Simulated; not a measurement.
# Geometry relaxation, with input and output: CH4Cl4Si

The run: geometry relaxation of CH4Cl4Si. Method and program: RKS PBE0-D4/def2-SVP.

The input holds or restrains some coordinates. Figures and captions count atoms from 1; the log counts them from 0 in places.

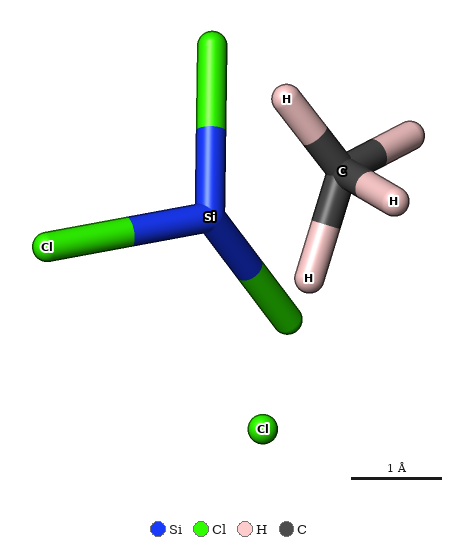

**Figure 1.** The input geometry (stick view, seen at a tilt).

### Input
```yaml
crystal:
  periodic: [false, false, false]
  atoms:
    - {symbol: Si, position_ang: [-0.551600, 0.582100, -0.884700]}
    - {symbol: Cl, position_ang: [-1.990300, -0.923700, 1.208400]}
    - {symbol: Cl, position_ang: [0.964700, 1.390400, -1.962000]}
    - {symbol: Cl, position_ang: [-1.535600, 2.076900, -0.038200]}
    - {symbol: Cl, position_ang: [-1.409800, -0.795000, -2.017500]}
    - {symbol: H, position_ang: [-0.295500, -0.608700, 0.865300]}
    - {symbol: C, position_ang: [0.909600, -0.381100, 0.615400]}
    - {symbol: H, position_ang: [1.057500, -0.995100, 1.516700]}
    - {symbol: H, position_ang: [1.460300, -0.908800, -0.158300]}
    - {symbol: H, position_ang: [1.390800, 0.563000, 0.855000]}
basis:
  gaussian: {orbitals: def2-SVP}
hamiltonian: {xc: pbe0, dispersion: d4}
relax: {f_tol: 0.04, max_steps: 150, escape_saddle: false, constraints: [{distance: [0, 6]}, {distance: [1, 5]}, {distance: [0, 1]}, {distance: [5, 6]}]}
```

Run on 8 threads of AMD EPYC, 180 GiB of memory available, shared host.

Launched with:
```bash
dft run in.yaml --threads 8 --pin off --events-out ev --progress --plain --max-ram 19148MiB
```

### Output
```
Functional definition: PBE0
  name "PBE0"
  cite "Adamo & Barone, J. Chem. Phys. 110, 6158 (1999) doi:10.1063/1.478522"
  cite "Perdew, Burke & Ernzerhof, Phys. Rev. Lett. 77, 3865 (1996) doi:10.1103/PhysRevLett.77.3865"
  parent pbe
  parameter a = 0.25
  parameter kappa = 0.804
  parameter beta = 0.06672455060314922
  exchange = (1 - a)*pbe_x(kappa = kappa, mu = beta*pi^2/3) + a*exact_x
  correlation = pbe_c(beta = beta)
1246 factors; integrals over basis functions are off by at most 2.1e-4 eV
mean field evaluation 1: about -59028.2375 eV, gradient 4.1e1 eV
mean field evaluation 2: about -59025.6151 eV, gradient 5.0e1 eV
mean field evaluation 4: about -59032.5532 eV, gradient 2.2e0 eV
mean field evaluation 8: about -59032.5839 eV, gradient 2.0e-2 eV
mean field evaluation 16: about -59032.5839 eV, gradient 8.7e-6 eV
mean field -59032.58392228 eV, -2169.4074454213 hartree, gradient 8.7e-6 eV, S^2 0.000000; 0 other end points of the search recorded, 0 dependent functions left out
the calculation of the forces begins
reference -59032.58394658 eV, -2169.4074463142 hartree; 46, 46 occupied and 78, 78 virtual orbitals, 1246 factors
relax step   1: F+E_penalty+E_count = -59032.94579382 eV  Δ(F+E_penalty+E_count) = +0.000e0 eV  max|allowed force component| = 7.002e-1 eV/Å  Δτ_max = 0.0000 Å  (27 SCF iters, accepted)
  distance Si 0 - C 6 held at 2.305029 Å   reaction = +1.7631e0 eV/Å
  distance Cl 1 - H 5 held at 1.757638 Å   reaction = +1.8323e-1 eV/Å
  distance Si 0 - Cl 1 held at 2.952687 Å   reaction = +6.1169e-1 eV/Å
  distance H 5 - C 6 held at 1.251606 Å   reaction = -1.0123e0 eV/Å
these checks for a lower state are left out or cut short: starts, cluster_reference, orbital_swaps, neighbouring_geometries, increment
1246 factors; integrals over basis functions are off by at most 3.3e-4 eV
mean field -59032.70389486 eV, -2169.4118543321 hartree, gradient 7.3e-6 eV, S^2 0.000000; 0 other end points of the search recorded, 0 dependent functions left out
the calculation of the forces begins
reference -59032.70391923 eV, -2169.4118552277 hartree; 46, 46 occupied and 78, 78 virtual orbitals, 1246 factors
relax step   2: F+E_penalty+E_count = -59033.05569551 eV  Δ(F+E_penalty+E_count) = -1.099e-1 eV  max|allowed force component| = 2.365e-1 eV/Å  Δτ_max = 0.1150 Å  (30 SCF iters, accepted)
  distance Si 0 - C 6 held at 2.305029 Å   reaction = +1.0992e0 eV/Å
  distance Cl 1 - H 5 held at 1.757638 Å   reaction = +2.4823e-1 eV/Å
  distance Si 0 - Cl 1 held at 2.952687 Å   reaction = +6.3589e-1 eV/Å
  distance H 5 - C 6 held at 1.251606 Å   reaction = -1.1362e0 eV/Å
these checks for a lower state are left out or cut short: starts, cluster_reference, orbital_swaps, neighbouring_geometries, increment
1246 factors; integrals over basis functions are off by at most 3.3e-4 eV
mean field -59032.71728821 eV, -2169.4123465288 hartree, gradient 1.4e-5 eV, S^2 0.000000; 0 other end points of the search recorded, 0 dependent functions left out
the calculation of the forces begins
reference -59032.71731263 eV, -2169.4123474263 hartree; 46, 46 occupied and 78, 78 virtual orbitals, 1246 factors
relax step   3: F+E_penalty+E_count = -59033.07005581 eV  Δ(F+E_penalty+E_count) = -1.436e-2 eV  max|allowed force component| = 1.252e-1 eV/Å  Δτ_max = 0.0363 Å  (29 SCF iters, accepted)
  distance Si 0 - C 6 held at 2.305029 Å   reaction = +1.3089e0 eV/Å
  distance Cl 1 - H 5 held at 1.757638 Å   reaction = +3.0510e-1 eV/Å
  distance Si 0 - Cl 1 held at 2.952687 Å   reaction = +5.4752e-1 eV/Å
  distance H 5 - C 6 held at 1.251606 Å   reaction = -1.1339e0 eV/Å
these checks for a lower state are left out or cut short: starts, cluster_reference, orbital_swaps, neighbouring_geometries, increment
1246 factors; integrals over basis functions are off by at most 3.4e-4 eV
mean field evaluation 32: about -59032.7096 eV, gradient 1.6e-3 eV
mean field -59032.71956027 eV, -2169.4124300256 hartree, gradient 1.5e-5 eV, S^2 0.000000; 0 other end points of the search recorded, 0 dependent functions left out
the calculation of the forces begins
reference -59032.71958465 eV, -2169.4124309215 hartree; 46, 46 occupied and 78, 78 virtual orbitals, 1246 factors
relax step   4: F+E_penalty+E_count = -59033.07228252 eV  Δ(F+E_penalty+E_count) = -2.227e-3 eV  max|allowed force component| = 2.396e-2 eV/Å  Δτ_max = 0.0117 Å  (31 SCF iters, accepted)
```

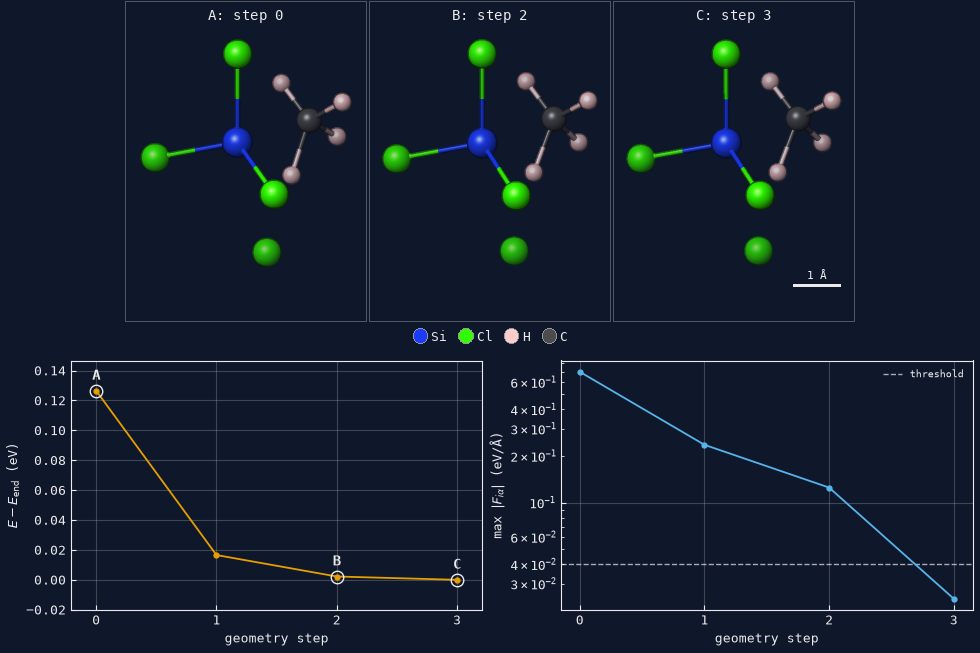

**Figure 2.** Frames of the restrained relaxation (ball-and-stick view, seen at a tilt) above the curves, on which the letters mark them (the first geometry is step 0 here and step 1 in the log).

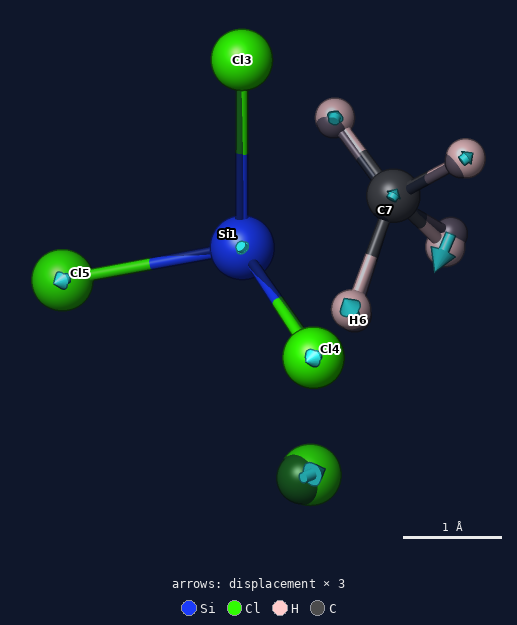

**Figure 3.** Start (faint) and end (solid) with the displacements as teal arrows, magnified 3 times (ball-and-stick view, seen at a tilt). The two geometries are laid on each other by the best rigid fit. Over 3 geometry steps the energy falls by 0.126 eV. The largest force component goes from 0.7 to 0.024 eV/Å. H8 moves most after the best rigid fit: 0.15 Å. By element the largest moves are H 0.15 Å, Cl 0.12 Å, C 0.04 Å, Si 0.04 Å. Among the contacts that change: Si1–Cl4 1.980 → 2.016 Å, Si1–Cl3 2.028 → 2.054 Å, C7–H10 1.086 → 1.098 Å, C7–H8 1.101 → 1.106 Å. Among the angles that change: H6–C7–H8 82.2° → 76.7°, H8–C7–H9 104.1° → 108.3°, Cl4–Si1–Cl5 123.7° → 120.5°. (Atoms are counted from 1 in the order of the input.)

```
  distance Si 0 - C 6 held at 2.305029 Å   reaction = +1.4003e0 eV/Å
  distance Cl 1 - H 5 held at 1.757638 Å   reaction = +3.3281e-1 eV/Å
  distance Si 0 - Cl 1 held at 2.952687 Å   reaction = +5.1959e-1 eV/Å
  distance H 5 - C 6 held at 1.251606 Å   reaction = -1.0966e0 eV/Å
1246 factors; integrals over basis functions are off by at most 3.4e-4 eV
mean field -59032.71956027 eV, -2169.4124300256 hartree, gradient 1.5e-5 eV, S^2 0.000000; 1 other end points of the search recorded, 0 dependent functions left out
the calculation of the forces begins
reference -59032.71958465 eV, -2169.4124309215 hartree; 46, 46 occupied and 78, 78 virtual orbitals, 1246 factors
Total energy: -59033.07230690 eV, -2169.4253932251 hartree
Atom 0 at    -0.552499     0.559508    -0.849845 Å, force     0.684363    -0.845023     1.270185 eV/Å
Atom 1 at    -1.909355    -0.968977     1.281126 Å, force     0.559980     0.344381    -0.461946 eV/Å
Atom 2 at     0.971217     1.385853    -1.952169 Å, force    -0.001885     0.000257    -0.000016 eV/Å
Atom 3 at    -1.586851     2.108113    -0.077806 Å, force     0.002461    -0.001447    -0.002360 eV/Å
Atom 4 at    -1.458181    -0.773713    -2.060792 Å, force     0.002635     0.003345    -0.000214 eV/Å
Atom 5 at    -0.273579    -0.555788     0.788376 Å, force    -1.381317    -0.224679     0.231468 eV/Å
Atom 6 at     0.954236    -0.382157     0.618548 Å, force     0.167914     0.722396    -1.035796 eV/Å
Atom 7 at     0.909839    -1.009749     1.528201 Å, force     0.004122     0.016418    -0.021978 eV/Å
Atom 8 at     1.507953    -0.932266    -0.153933 Å, force    -0.021572     0.008307     0.020031 eV/Å
Atom 9 at     1.437318     0.569176     0.878395 Å, force    -0.016700    -0.023956     0.000626 eV/Å
Dipole moment:     0.816810     0.266948    -0.333435 e Å
```

### Trajectory as extended XYZ (Å, eV, eV/Å), 4 frames, from step=1 to step=4
```
10
Properties=species:S:1:pos:R:3:forces:R:3 step=1 energy=-59032.94579
Si   -0.5516    0.5821   -0.8847    1.1032  -1.2696   1.9530
Cl   -1.9903   -0.9237    1.2084    0.6092   0.1525  -0.1793
Cl    0.9647    1.3904   -1.9620    0.3153   0.2046  -0.2765
Cl   -1.5356    2.0769   -0.0382   -0.4170   0.7002   0.2030
Cl   -1.4098   -0.7950   -2.0175   -0.3719  -0.4771  -0.6064
H    -0.2955   -0.6087    0.8653   -1.1950  -0.0459  -0.0181
C     0.9096   -0.3811    0.6154    0.0415   0.6340  -0.9233
H     1.0575   -0.9951    1.5167   -0.3827  -0.1700   0.2213
H     1.4603   -0.9088   -0.1583    0.1635  -0.1861  -0.4082
H     1.3908    0.5630    0.8550    0.1338   0.4574   0.0345
10
Properties=species:S:1:pos:R:3:forces:R:3 step=2 energy=-59033.05570
Si   -0.5698    0.5574   -0.8481    0.6666  -0.8073   1.2218
Cl   -1.9205   -0.9731    1.2853    0.5765   0.4045  -0.5466
Cl    0.9423    1.3884   -1.9589    0.1046   0.0149  -0.0141
Cl   -1.5781    2.1348   -0.0889   -0.0339  -0.1264   0.0226
Cl   -1.4492   -0.7720   -2.0890   -0.0420   0.0190   0.1201
H    -0.2835   -0.5612    0.7956   -1.2589  -0.2511   0.2766
C     0.9421   -0.3813    0.6168    0.5020   0.5127  -0.7105
H     0.9466   -1.0126    1.5346   -0.1996   0.1376  -0.2110
H     1.5205   -0.9363   -0.1367   -0.1603   0.0610  -0.0722
H     1.4497    0.5558    0.8895   -0.1549   0.0351  -0.0869
10
Properties=species:S:1:pos:R:3:forces:R:3 step=3 energy=-59033.07006
Si   -0.5518    0.5612   -0.8532    0.6252  -0.8333   1.2579
Cl   -1.9156   -0.9644    1.2754    0.5745   0.3328  -0.4476
Cl    0.9782    1.3865   -1.9537   -0.0800  -0.0264   0.0336
Cl   -1.5916    2.1076   -0.0723    0.0736  -0.0636  -0.0667
Cl   -1.4630   -0.7792   -2.0596    0.0674   0.0881   0.0402
H    -0.2763   -0.5567    0.7900   -1.3738  -0.2278   0.2416
C     0.9511   -0.3817    0.6184    0.2870   0.6751  -0.9697
H     0.9209   -1.0124    1.5311   -0.0412   0.0838  -0.1252
H     1.5092   -0.9301   -0.1550   -0.0682   0.0354   0.0539
H     1.4391    0.5692    0.8790   -0.0645  -0.0641  -0.0181
10
Properties=species:S:1:pos:R:3:forces:R:3 step=4 energy=-59033.07228
Si   -0.5525    0.5595   -0.8498    0.6844  -0.8450   1.2702
Cl   -1.9094   -0.9690    1.2811    0.5600   0.3444  -0.4619
Cl    0.9712    1.3859   -1.9522   -0.0019   0.0003   0.0000
Cl   -1.5869    2.1081   -0.0778    0.0025  -0.0014  -0.0024
Cl   -1.4582   -0.7737   -2.0608    0.0026   0.0033  -0.0002
H    -0.2736   -0.5558    0.7884   -1.3813  -0.2247   0.2315
C     0.9542   -0.3822    0.6185    0.1679   0.7224  -1.0358
H     0.9098   -1.0097    1.5282    0.0041   0.0164  -0.0220
H     1.5080   -0.9323   -0.1539   -0.0216   0.0083   0.0200
H     1.4373    0.5692    0.8784   -0.0167  -0.0240   0.0006
```

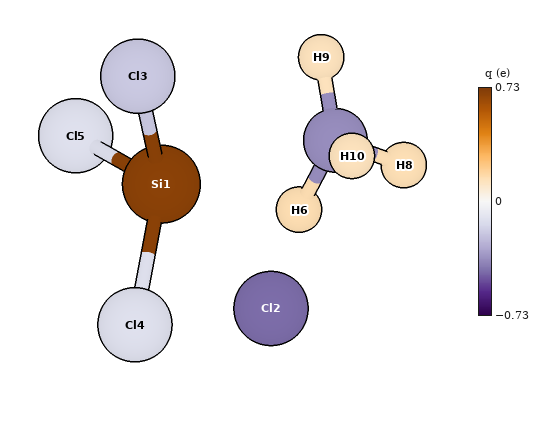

**Figure 4.** Mulliken charges, as the colour of each atom (ball-and-stick view, seen at a tilt; atoms are numbered from 1 in the order of the input). By element: Si +0.69, Cl −0.45 to −0.11, H +0.13 to +0.15 and C −0.37 e.

### Summary

- outcome: converged under the restraints of the input
- total energy: −59033.0723 eV
- mean-field energy: −59032.7196 eV
- dispersion energy: −0.3527 eV
- SCF solution under orbital rotations: stable
- largest force (length of the vector) at the end, held atoms and coordinates included: 1.672 eV/Å
- dipole moment: 4.43 D
- wall time: 31 s (CPU time 1.8 min)
- peak memory: 0.36 GiB
